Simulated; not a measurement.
BSi$_{2}$H$_{3}$Cl (charge −1): single-point calculation

The run: single-point calculation of BSi$_{2}$H$_{3}$Cl, charge −1. Method and program: RKS PBE0-D4/def2-TZVPPD.

The geometry comes from this level: PBE0-D4/def2-TZVPD.

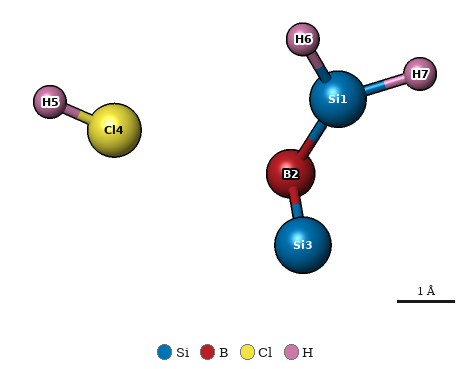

Fig. 1: The structure (ball-and-stick view, seen at a tilt; atoms are numbered from 1 in the order of the input). Bond lengths as drawn: B–Si 1.82 to 1.84 Å, Cl–H 1.29 Å and H–Si 1.51 Å.

## Input file
```yaml
crystal:
  periodic: [false, false, false]
  atoms:
    - {symbol: Si, position_ang: [-0.485163, 0.347644, 0.097311]}
    - {symbol: B, position_ang: [-0.906274, -1.405407, -0.262457]}
    - {symbol: Si, position_ang: [0.357246, -1.561721, -1.557195]}
    - {symbol: Cl, position_ang: [1.552244, -2.522924, 2.025857]}
    - {symbol: H, position_ang: [2.233045, -2.870323, 3.062003]}
    - {symbol: H, position_ang: [0.428742, 0.899572, 1.167239]}
    - {symbol: H, position_ang: [-1.132795, 1.603470, -0.441881]}
basis:
  gaussian: {orbitals: "def2-TZVPPD.json"}
total_charge: -1
hamiltonian: {xc: pbe0, dispersion: d4}
output: {orbitals: {seedname: orbitals}}
```

Launch command:
```bash
dft run in.yaml --threads 2 --pin off --events-out ev --progress --plain --max-ram 4352MiB
```

## The program's output
```
Functional definition: PBE0
  name "PBE0"
  cite "Adamo & Barone, J. Chem. Phys. 110, 6158 (1999) doi:10.1063/1.478522"
  cite "Perdew, Burke & Ernzerhof, Phys. Rev. Lett. 77, 3865 (1996) doi:10.1103/PhysRevLett.77.3865"
  parent pbe
  parameter a = 0.25
  parameter kappa = 0.804
  parameter beta = 0.06672455060314922
  exchange = (1 - a)*pbe_x(kappa = kappa, mu = beta*pi^2/3) + a*exact_x
  correlation = pbe_c(beta = beta)
1320 factors; their error is unknown
mean field evaluation 1: about -28985.8565 eV, gradient 3.6e1 eV
mean field evaluation 2: about -28972.7525 eV, gradient 6.2e1 eV
mean field evaluation 4: about -28989.9924 eV, gradient 5.1e0 eV
mean field evaluation 8: about -28990.0694 eV, gradient 1.5e-1 eV
mean field evaluation 16: about -28990.1418 eV, gradient 3.2e-4 eV
mean field -28990.14177746 eV, -1065.3680600979 hartree, gradient 6.2e-5 eV, S^2 0.000000; 0 other end points of the search recorded, 0 dependent functions left out
reference -28990.14182230 eV, -1065.3680617455 hartree; 27, 27 occupied and 208, 208 virtual orbitals, 1320 factors
Total energy: -28990.33877137 eV, -1065.3752994904 hartree
```

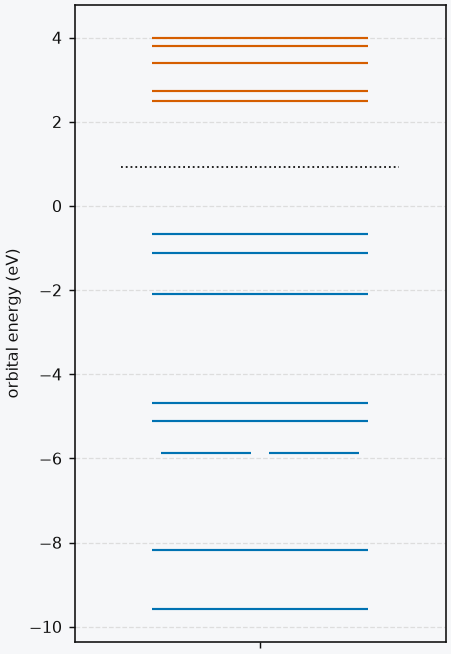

Fig. 2: Orbital energies near the frontier; the dotted line parts filled from empty levels, and levels within 0.02 eV of each other stand side by side. Highest filled −0.67 eV, lowest empty 2.50 eV, 3.17 eV apart.

## Summary

```csv
quantity,value
outcome,converged
total energy,−28990.3388 eV
mean-field energy,−28990.1418 eV
dispersion energy,−0.1969 eV
SCF solution under orbital rotations,stable
HOMO,−0.67 eV
LUMO,2.50 eV
hardware,"2 threads of Arm Neoverse V2, 23 GiB of memory available, shared host"
wall time,5.5 s (CPU time 9.8 s)
peak memory,0.57 GiB
```
